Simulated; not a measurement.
# Gd$_{2}$ZnGe$_{3}$: geometry relaxation (part 1 of 3)

The run: geometry relaxation of Gd$_{2}$ZnGe$_{3}$ (C2/m, 12 atoms in the cell). Method and program: DFT PBE, scalar-relativistic, plane waves, PAW, spin-polarised.

The structure derives from a Materials Project entry. It belongs to a series of runs on one base structure; here: Eu -> Gd on all its sites, cell and atoms relaxed. Figures and captions count atoms from 1; the log counts them from 0 in places.

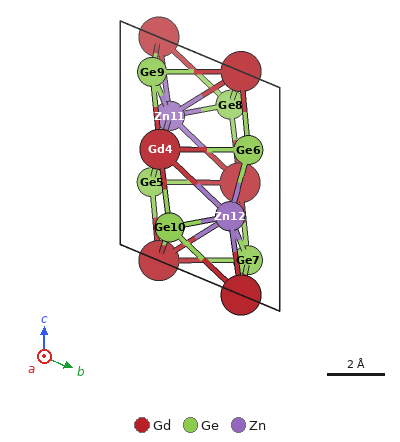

Fig. 1: The input geometry (ball-and-stick view of the cell of the calculation, along the a axis; atoms are numbered from 1 in the order of the input). An atom can appear more than once, as a periodic image. Near neighbours in the periodic cell (some may lie outside the picture): Gd has 10 Ge at 3.12 to 3.52 Å and 2 Zn at 3.20 to 3.49 Å; Gd has 8 Ge at 3.12 to 3.48 Å and 4 Zn at 3.16 to 3.46 Å; Ge has 6 Gd at 3.12 to 3.52 Å, 2 Ge at 2.52 to 2.53 Å and 1 Zn at 2.44 to 2.46 Å; Zn has 6 Gd at 3.16 to 3.49 Å and 3 Ge at 2.44 to 2.46 Å.

The input
```yaml
crystal:
  lattice:
    - [4.4537439644, -4.2231283702, -0.0006322954]
    - [4.4537439644, 4.2231283702, -0.0006322954]
    - [-4.4459829125, 0.0, 7.3193467321]
  atoms:
    - { symbol: Gd, position: [0.7578205748, 0.7578205748, 0.9996096991], spin: 7.6 }
    - { symbol: Gd, position: [0.2421794252, 0.2421794252, 0.0003903009], spin: 7.6 }
    - { symbol: Gd, position: [0.248574061, 0.751425939, 0.5], spin: 7.61 }
    - { symbol: Gd, position: [0.751425939, 0.248574061, 0.5], spin: 7.61 }
    - { symbol: Ge, position: [0.1966151982, 0.1966151982, 0.3378723151] }
    - { symbol: Ge, position: [0.8033848018, 0.8033848018, 0.6621276849] }
    - { symbol: Ge, position: [0.3087469737, 0.8006670498, 0.16838087] }
    - { symbol: Ge, position: [0.1993329502, 0.6912530263, 0.83161913] }
    - { symbol: Ge, position: [0.6912530263, 0.1993329502, 0.83161913] }
    - { symbol: Ge, position: [0.8006670498, 0.3087469737, 0.16838087] }
    - { symbol: Zn, position: [0.3109435794, 0.3109435794, 0.6683237465] }
    - { symbol: Zn, position: [0.6890564206, 0.6890564206, 0.3316762535] }
basis:
  ecutwfc: 420
kpoints:
  mp_grid: { grid: [6, 6, 4] }
hamiltonian:
  xc: pbe
scf:
  occupations: { method: gaussian, width: 0.05 }
  lower_state_search: "off"
output:
  forces: true
  stress: true
  eigenvalues: true
  populations: true
  hubbard: { sites: [{ species: Gd, l: f }] }
magnetization:
  spin_polarized: true
relax:
  adjacent_minimum: "off"
  f_tol: 0.01
  max_steps: 50
  cell: { stress_tol: 0.1 }
```

Command:
```bash
dft run input.yaml --threads 8 --pin off --max-ram 14336MiB --backend cpu --events-out ev --progress --plain --runs-dir out
```

Log
```
Gd: projections on atomic orbitals take those of the free atom [Kr 4d10] 4f7 5s2 5p6 5d1 6s2, of charge +0.00 (hamiltonian.pseudopotentials.projection_atoms); the dataset's partial waves leave at most 2.5e-4 of an orbital's norm unspanned inside its sphere
Engine: dft, aarch64-unknown-linux-gnu
Pseudopotentials: kind: paw
Pseudopotential: Gd, paw, valence charge 18, recommended cutoff 420 eV (normal), Gd.paw
Pseudopotential: Ge, paw, valence charge 14, recommended cutoff 420 eV (normal), Ge.paw
Pseudopotential: Zn, paw, valence charge 12, recommended cutoff 420 eV (normal), Zn.paw
Functional definition: PBE
  parameter kappa = 0.804
  parameter beta = 0.06672455060314922
  exchange = pbe_x(kappa = kappa, mu = beta*pi^2/3)
  correlation = pbe_c(beta = beta)
Crystal: 12 atoms, lattice volume = 275.312 Å³
Basis set: ecut = 420 eV, 5369 PW (Γ), exchange–correlation on 90×90×120 points (8 copies of the dense FFT grid, shifted against one another)
Bands: 127, of which v1, the nominal top of the filled ones, is band 90 counted from 1 (89 counted from 0)
Symmetry: 4 space group operations
Space group: C2/m (ITA 12), of the structure as read, at distance tolerance 6.5e-5 Å
Magnetic group: BNS 12.58 (UNI 65), of the structure as read, at distance tolerance 6.5e-5 Å
k-points: 47 of 144
Non-local potential: Gd, projectors of the file, l = 0: 3, l = 1: 2, l = 2: 2, l = 3: 3
Non-local potential: Ge, projectors of the file, l = 0: 2, l = 1: 2, l = 2: 3, l = 3: 1
Non-local potential: Zn, projectors of the file, l = 0: 2, l = 1: 2, l = 2: 3, l = 3: 1
PAW form: soft (Blöchl's): semilocal exchange-correlation on the pseudo side does not see the compensation charge
PAW one-centre angular grid: Gd, 590 points (default); XC on 64 Gauss nodes
PAW one-centre angular grid: Ge, 590 points (default); XC on 64 Gauss nodes
PAW one-centre angular grid: Zn, 590 points (default); XC on 64 Gauss nodes
Initial density: superposition of atomic densities (chi_scale 0.1, normalization cell, long waves kept (reshape's long-wave potential 0.00 eV rms))
Starting moments: Σ|m| = 30.42 μB on 4 of 12 sites
Initial wavefunctions: pseudopotential atomic-orbital guess
Functional: x = pbe(κ = 0.804, μ = 0.2195149727645171), c = pbe(β = 0.06672455060314922)
SCF iter   1: F=—  HF=-69736.173531 eV  |F-HF|=—  |Δ(HF+E_count)|=         —  Δρ=1.57e-1 (↑1.57e-1 ↓1.26e-1)  dr2=2.64e1  dr2_m=4.66e1  M=27.058 μB ∫|m|=27.742 μB  β_m=0.26  ethr=3.10e-3  ⟨swp⟩=6.0  Hψ=47310  notcnv=0  defer=10
Mixer restart at iter 1: flushing history
preconditioner: auto → Kerker (q_TF=auto, 2.542 Å⁻¹)  [metal: Δε(μ)=0.000 eV  Ē_g=14.793 eV  σ=0.050 eV  W_gap=0.00  n_scr=76 (ndim 8)  ℏωp=29.4 eV  f_vac=0.000  D(μ)=70.50/eV (n_scr^D=1462)]
spin=Collinear: Kerker preconditioning applied to the charge; magnetization (m = ρ↑ − ρ↓) channel mixes plain (no charge-response kernel on spin).
SCF iter   2: F=—  HF=-69739.067091 eV  |F-HF|=—  |Δ(HF+E_count)|=    2.89e0  Δρ=1.55e-1 (↑1.09e-1 ↓1.55e-1)  dr2=7.04e0  dr2_m=4.35e1  M=29.025 μB ∫|m|=29.851 μB  β_m=0.44  ethr=3.10e-3  ⟨swp⟩=3.8  Hψ=21481  notcnv=0  defer=1632
Mixer restart at iter 2: flushing history
SCF iter   3: F=—  HF=-69737.149835 eV  |F-HF|=—  |Δ(HF+E_count)|=    1.92e0  Δρ=8.92e-2 (↑6.31e-2 ↓8.92e-2)  dr2=4.08e0  dr2_m=1.41e1  M=28.259 μB ∫|m|=29.102 μB  β_m=0.98  ethr=3.10e-3  ⟨swp⟩=2.7  Hψ=24740  notcnv=0  defer=1598
Mixer restart at iter 3: flushing history
SCF iter   4: F=—  HF=-69735.006405 eV  |F-HF|=—  |Δ(HF+E_count)|=    2.14e0  Δρ=5.41e-2 (↑9.86e-3 ↓5.41e-2)  dr2=1.24e1  dr2_m=1.96e0  M=26.815 μB ∫|m|=27.404 μB  β_m=0.11  ethr=2.26e-3  ⟨swp⟩=2.6  Hψ=23562  notcnv=0  defer=1654
Mixer restart at iter 4: flushing history
SCF iter   5: F=—  HF=-69736.908556 eV  |F-HF|=—  |Δ(HF+E_count)|=    1.90e0  Δρ=2.27e-2 (↑9.46e-3 ↓2.27e-2)  dr2=3.08e0  dr2_m=1.91e-1  M=27.590 μB ∫|m|=28.300 μB  β_m=0.07  ethr=2.26e-3  ⟨swp⟩=2.5  Hψ=15816  notcnv=0  defer=1667
Mixer restart at iter 5: flushing history
SCF iter   6: F=—  HF=-69737.824582 eV  |F-HF|=—  |Δ(HF+E_count)|=   9.16e-1  Δρ=2.00e-2 (↑8.37e-3 ↓2.00e-2)  dr2=1.70e0  dr2_m=2.04e-1  M=27.835 μB ∫|m|=28.540 μB  β_m=0.47  ethr=1.71e-3  ⟨swp⟩=1.5  Hψ=12883  notcnv=0  defer=1665
Mixer restart at iter 6: flushing history
SCF iter   7: F=—  HF=-69739.043177 eV  |F-HF|=—  |Δ(HF+E_count)|=    1.22e0  Δρ=1.33e-2 (↑7.57e-3 ↓1.33e-2)  dr2=1.04e0  dr2_m=7.02e-2  M=27.728 μB ∫|m|=28.398 μB  β_m=0.18  ethr=9.45e-4  ⟨swp⟩=1.6  Hψ=13182  notcnv=0  defer=1650
Mixer restart at iter 7: flushing history
SCF iter   8: F=—  HF=-69740.597625 eV  |F-HF|=—  |Δ(HF+E_count)|=    1.55e0  Δρ=1.05e-2 (↑6.46e-3 ↓1.05e-2)  dr2=7.32e-1  dr2_m=4.31e-2  M=27.697 μB ∫|m|=28.352 μB  β_m=0.30  ethr=5.78e-4  ⟨swp⟩=1.0  Hψ=10694  notcnv=0  defer=1659
SCF iter   9: F=—  HF=-69742.199202 eV  |F-HF|=—  |Δ(HF+E_count)|=    1.60e0  Δρ=8.59e-3 (↑3.68e-3 ↓8.59e-3)  dr2=1.53e-1  dr2_m=7.92e-2  M=27.797 μB ∫|m|=28.423 μB  β_m=1.00  ethr=4.07e-4  ⟨swp⟩=2.1  Hψ=20608  notcnv=0  defer=1659
SCF iter  10: F=—  HF=-69742.801631 eV  |F-HF|=—  |Δ(HF+E_count)|=   6.02e-1  Δρ=1.94e-3 (↑1.94e-3 ↓1.81e-3)  dr2=3.65e-2  dr2_m=8.85e-4  M=27.709 μB ∫|m|=28.296 μB  β_m=0.30  ethr=8.51e-5  ⟨swp⟩=2.1  Hψ=20628  notcnv=0  defer=1656
SCF iter  11: F=—  HF=-69743.278233 eV  |F-HF|=—  |Δ(HF+E_count)|=   4.77e-1  Δρ=2.23e-3 (↑1.39e-3 ↓2.23e-3)  dr2=3.80e-2  dr2_m=1.44e-3  M=27.711 μB ∫|m|=28.290 μB  β_m=0.30  ethr=2.03e-5  ⟨swp⟩=2.5  Hψ=20484  notcnv=0  defer=1656
Mixer restart at iter 11: flushing history
spin-set hold released at iteration 11 (site moments contracting): the magnetisation degrees of freedom join the quasi-Newton model from the next iteration; the mixer history was flushed
SCF iter  12: F=—  HF=-69743.514504 eV  |F-HF|=—  |Δ(HF+E_count)|=   2.36e-1  Δρ=2.62e-3 (↑9.73e-4 ↓2.62e-3)  dr2=3.45e-2  dr2_m=4.00e-3  M=27.722 μB ∫|m|=28.298 μB  β_m=0.64  ethr=2.03e-5  ⟨swp⟩=2.2  Hψ=20122  notcnv=0  defer=1656
SCF iter  13: F=—  HF=-69744.213393 eV  |F-HF|=—  |Δ(HF+E_count)|=   6.99e-1  Δρ=5.00e-2 (↑3.83e-3 ↓5.00e-2)  dr2=1.01e1  dr2_m=1.43e0  M=26.866 μB ∫|m|=27.322 μB  β_m=0.38  ethr=1.92e-5  ⟨swp⟩=3.6  Hψ=25026  notcnv=0  defer=1656  recentre
SCF iter  14: F=—  HF=-69743.774394 eV  |F-HF|=—  |Δ(HF+E_count)|=   4.39e-1  Δρ=6.42e-3 (↑1.15e-3 ↓6.42e-3)  dr2=1.56e-1  dr2_m=1.97e-2  M=27.923 μB ∫|m|=28.481 μB  β_m=0.27  ethr=1.92e-5  ⟨swp⟩=3.1  Hψ=27005  notcnv=0  defer=1681
SCF iter  15: F=—  HF=-69743.754910 eV  |F-HF|=—  |Δ(HF+E_count)|=   1.95e-2  Δρ=3.41e-3 (↑4.72e-4 ↓3.41e-3)  dr2=4.37e-2  dr2_m=6.28e-3  M=27.836 μB ∫|m|=28.394 μB  β_m=0.30  ethr=1.92e-5  ⟨swp⟩=2.1  Hψ=18632  notcnv=0  defer=1646
SCF iter  16: F=—  HF=-69743.750333 eV  |F-HF|=—  |Δ(HF+E_count)|=   4.58e-3  Δρ=1.63e-3 (↑2.02e-4 ↓1.63e-3)  dr2=1.06e-2  dr2_m=1.60e-3  M=27.782 μB ∫|m|=28.341 μB  β_m=0.48  ethr=1.92e-5  ⟨swp⟩=2.0  Hψ=12789  notcnv=0  defer=1646
SCF iter  17: F=—  HF=-69743.749054 eV  |F-HF|=—  |Δ(HF+E_count)|=   1.28e-3  Δρ=3.50e-4 (↑1.08e-4 ↓3.50e-4)  dr2=7.99e-4  dr2_m=4.81e-5  M=27.757 μB ∫|m|=28.315 μB  β_m=0.51  ethr=5.89e-6  ⟨swp⟩=1.8  Hψ=10494  notcnv=0  defer=1646
SCF iter  18: F=—  HF=-69743.748965 eV  |F-HF|=—  |Δ(HF+E_count)|=   8.95e-5  Δρ=1.94e-4 (↑6.97e-5 ↓1.94e-4)  dr2=1.59e-4  dr2_m=2.39e-5  M=27.740 μB ∫|m|=28.300 μB  β_m=0.76  ethr=4.44e-7  ⟨swp⟩=2.1  Hψ=15127  notcnv=0  defer=1646
SCF iter  19: F=—  HF=-69743.748988 eV  |F-HF|=—  |Δ(HF+E_count)|=   2.33e-5  Δρ=8.99e-5 (↑7.39e-5 ↓8.99e-5)  dr2=6.40e-5  dr2_m=9.24e-7  M=27.740 μB ∫|m|=28.299 μB  β_m=0.60  ethr=8.84e-8  ⟨swp⟩=2.0  Hψ=18720  notcnv=0  defer=1646
SCF iter  20: F=—  HF=-69743.748724 eV  |F-HF|=—  |Δ(HF+E_count)|=   2.64e-4  Δρ=3.91e-5 (↑2.52e-5 ↓3.91e-5)  dr2=8.38e-6  dr2_m=1.12e-6  M=27.741 μB ∫|m|=28.300 μB  β_m=0.61  ethr=3.56e-8  ⟨swp⟩=2.0  Hψ=14783  notcnv=0  defer=1646
SCF iter  21: F=—  HF=-69743.748725 eV  |F-HF|=—  |Δ(HF+E_count)|=   1.15e-6  Δρ=4.84e-5 (↑7.87e-6 ↓4.84e-5)  dr2=1.08e-5  dr2_m=1.29e-6  M=27.742 μB ∫|m|=28.300 μB  β_m=0.61  ethr=4.66e-9  ⟨swp⟩=2.0  Hψ=18763  notcnv=0  defer=1646
SCF iter  22: F=—  HF=-69743.748724 eV  |F-HF|=—  |Δ(HF+E_count)|=   1.03e-6  Δρ=8.51e-6 (↑4.45e-6 ↓8.51e-6)  dr2=5.99e-7  dr2_m=4.24e-8  M=27.741 μB ∫|m|=28.300 μB  β_m=0.74  ethr=4.66e-9  ⟨swp⟩=1.9  Hψ=12258  notcnv=0  defer=1646
SCF iter  23: F=—  HF=-69743.748724 eV  |F-HF|=—  |Δ(HF+E_count)|=   6.74e-8  Δρ=7.17e-6 (↑1.53e-6 ↓7.17e-6)  dr2=2.17e-7  dr2_m=2.61e-8  M=27.742 μB ∫|m|=28.300 μB  β_m=0.79  ethr=3.33e-10  ⟨swp⟩=2.0  Hψ=18769  notcnv=0  defer=1646
SCF iter  24: F=-69743.748724 eV  HF=-69743.748724 eV  |F-HF|=5.73e-9  |Δ(HF+E_count)|=   1.94e-8  Δρ=8.20e-7 (↑5.49e-7 ↓8.20e-7)  dr2=6.64e-9  dr2_m=1.35e-10  M=27.742 μB ∫|m|=28.300 μB  ethr=5.56e-11  ⟨swp⟩=10.4  Hψ=47674  notcnv=0
SCF 1 converged in 24 iterations: F = -69743.748724 eV  dr2 = 6.64e-9
  greatest PAW one-centre occupation: 0.998 electrons in one spin orbital (limit 2), on the Gd atom at site 3 (counted from 0), in its partial waves of l = 0
relax step   1: F+E_penalty+E_count = -69743.74872376 eV  Δ(F+E_penalty+E_count) = +0.000e0 eV  max|allowed force component| = 3.736e-1 eV/Å  Δτ_max = 0.0000 Å  P = -3.673 GPa  Ω = 275.312 Å³  (24 SCF iters, dr2 threshold 1.00e-7 eV, accepted)
Crystal: 12 atoms, lattice volume = 255.865 Å³
Basis set: ecut = 420 eV, 4955 PW (Γ), exchange–correlation on 90×90×120 points (8 copies of the dense FFT grid, shifted against one another)
Initial density: handed on by an earlier stage of this run
Starting moments: Σ|m| = 30.42 μB on 4 of 12 sites; this step starts from the density that it was given
Initial wavefunctions: those handed on with the density
iter 1 solved again at ethr=1.43e-4 eV; its pass at ethr=3.10e-3 eV (dr2=2.57e-1 eV) is discarded
SCF iter   1: F=—  HF=-69743.815619 eV  |F-HF|=—  |Δ(HF+E_count)|=         —  Δρ=2.49e-2 (↑1.85e-2 ↓2.49e-2)  dr2=2.65e-1  dr2_m=1.05e0  M=27.984 μB ∫|m|=28.597 μB  β_m=0.30  ethr=1.43e-4  ⟨swp⟩=2.6  Hψ=60341  notcnv=0
preconditioner: auto → Kerker (q_TF=auto, 2.573 Å⁻¹)  [metal: Δε(μ)=0.007 eV  Ē_g=16.389 eV  σ=0.050 eV  W_gap=0.08  n_scr=76 (ndim 8)  ℏωp=30.4 eV  f_vac=0.000  D(μ)=4.11/eV (n_scr^D=22)]
spin=Collinear: Kerker preconditioning applied to the charge; magnetization (m = ρ↑ − ρ↓) channel mixes plain (no charge-response kernel on spin).
SCF iter   2: F=—  HF=-69743.934295 eV  |F-HF|=—  |Δ(HF+E_count)|=   1.19e-1  Δρ=1.61e-2 (↑1.39e-2 ↓1.61e-2)  dr2=9.33e-2  dr2_m=5.13e-1  M=27.844 μB ∫|m|=28.454 μB  β_m=0.54  ethr=1.43e-4  ⟨swp⟩=2.5  Hψ=22824  notcnv=0
SCF iter   3: F=—  HF=-69744.145239 eV  |F-HF|=—  |Δ(HF+E_count)|=   2.11e-1  Δρ=9.05e-3 (↑3.69e-3 ↓9.05e-3)  dr2=1.64e-1  dr2_m=6.78e-2  M=27.941 μB ∫|m|=28.560 μB  β_m=0.47  ethr=5.18e-5  ⟨swp⟩=3.0  Hψ=26551  notcnv=0  defer=764
SCF iter   4: F=—  HF=-69744.106649 eV  |F-HF|=—  |Δ(HF+E_count)|=   3.86e-2  Δρ=6.10e-4 (↑5.15e-4 ↓6.10e-4)  dr2=5.92e-3  dr2_m=2.57e-4  M=27.762 μB ∫|m|=28.376 μB  β_m=0.50  ethr=5.18e-5  ⟨swp⟩=2.5  Hψ=23870  notcnv=0  defer=1435
SCF iter   5: F=—  HF=-69744.106171 eV  |F-HF|=—  |Δ(HF+E_count)|=   4.78e-4  Δρ=4.95e-4 (↑3.98e-4 ↓4.95e-4)  dr2=2.72e-3  dr2_m=8.62e-5  M=27.761 μB ∫|m|=28.372 μB  β_m=0.63  ethr=3.29e-6  ⟨swp⟩=2.0  Hψ=15516  notcnv=0  defer=1435
SCF iter   6: F=—  HF=-69744.106156 eV  |F-HF|=—  |Δ(HF+E_count)|=   1.49e-5  Δρ=6.74e-4 (↑1.82e-4 ↓6.74e-4)  dr2=2.54e-3  dr2_m=1.86e-4  M=27.750 μB ∫|m|=28.354 μB  β_m=0.49  ethr=1.51e-6  ⟨swp⟩=2.0  Hψ=16323  notcnv=0  defer=1435
SCF iter   7: F=—  HF=-69744.105850 eV  |F-HF|=—  |Δ(HF+E_count)|=   3.07e-4  Δρ=1.90e-4 (↑1.04e-4 ↓1.90e-4)  dr2=3.51e-4  dr2_m=1.52e-5  M=27.750 μB ∫|m|=28.353 μB  β_m=0.50  ethr=1.41e-6  ⟨swp⟩=2.0  Hψ=13472  notcnv=0  defer=1435
SCF iter   8: F=—  HF=-69744.105582 eV  |F-HF|=—  |Δ(HF+E_count)|=   2.68e-4  Δρ=6.64e-5 (↑5.73e-5 ↓6.64e-5)  dr2=8.25e-5  dr2_m=1.92e-6  M=27.752 μB ∫|m|=28.354 μB  β_m=0.67  ethr=1.95e-7  ⟨swp⟩=2.0  Hψ=13914  notcnv=0  defer=1435
SCF iter   9: F=—  HF=-69744.105572 eV  |F-HF|=—  |Δ(HF+E_count)|=   9.98e-6  Δρ=4.05e-5 (↑3.19e-5 ↓4.05e-5)  dr2=1.79e-5  dr2_m=2.85e-7  M=27.753 μB ∫|m|=28.354 μB  β_m=0.82  ethr=4.58e-8  ⟨swp⟩=2.0  Hψ=14602  notcnv=0  defer=1435
SCF iter  10: F=—  HF=-69744.105569 eV  |F-HF|=—  |Δ(HF+E_count)|=   2.77e-6  Δρ=1.90e-5 (↑1.04e-5 ↓1.90e-5)  dr2=2.53e-6  dr2_m=1.66e-7  M=27.752 μB ∫|m|=28.353 μB  β_m=0.76  ethr=9.97e-9  ⟨swp⟩=2.6  Hψ=18619  notcnv=0  defer=1435
SCF iter  11: F=-69744.105568 eV  HF=-69744.105569 eV  |F-HF|=9.59e-7  |Δ(HF+E_count)|=   2.96e-7  Δρ=1.56e-5 (↑4.58e-6 ↓1.56e-5)  dr2=8.67e-7  dr2_m=1.11e-7  M=27.752 μB ∫|m|=28.352 μB  ethr=6.67e-10  ⟨swp⟩=10.6  Hψ=64142  notcnv=0
SCF 2 converged in 11 iterations: F = -69744.105568 eV  dr2 = 8.67e-7
relax step   2: F+E_penalty+E_count = -69744.10556822 eV  Δ(F+E_penalty+E_count) = -3.568e-1 eV  max|allowed force component| = 1.841e-1 eV/Å  Δτ_max = 0.0660 Å  P = +0.315 GPa  Ω = 255.865 Å³  energy of the carried Pulay correction = +5.087e-3 eV  (11 SCF iters, dr2 threshold 1.20e-6 eV, accepted)
[... from here on the SCF iterations and repeated set-up lines of each step are left out, up to the last step ...]
SCF 3 converged in 9 iterations: F = -69744.122421 eV  dr2 = 1.07e-6
relax step   3: F+E_penalty+E_count = -69744.12242099 eV  Δ(F+E_penalty+E_count) = -1.685e-2 eV  max|allowed force component| = 1.036e-1 eV/Å  Δτ_max = 0.0604 Å  P = +0.240 GPa  Ω = 256.038 Å³  energy of the carried Pulay correction = +5.040e-3 eV  (9 SCF iters, dr2 threshold 1.20e-6 eV, accepted)
SCF 4 converged in 10 iterations: F = -69744.133384 eV  dr2 = 4.48e-8
```

Run time: the PBE cell relaxation behind this (12 atoms in its input) took 5 min on 8 threads of Arm Neoverse V1, with a peak memory of 3.1 GiB. The host was shared, and the program was a development build.
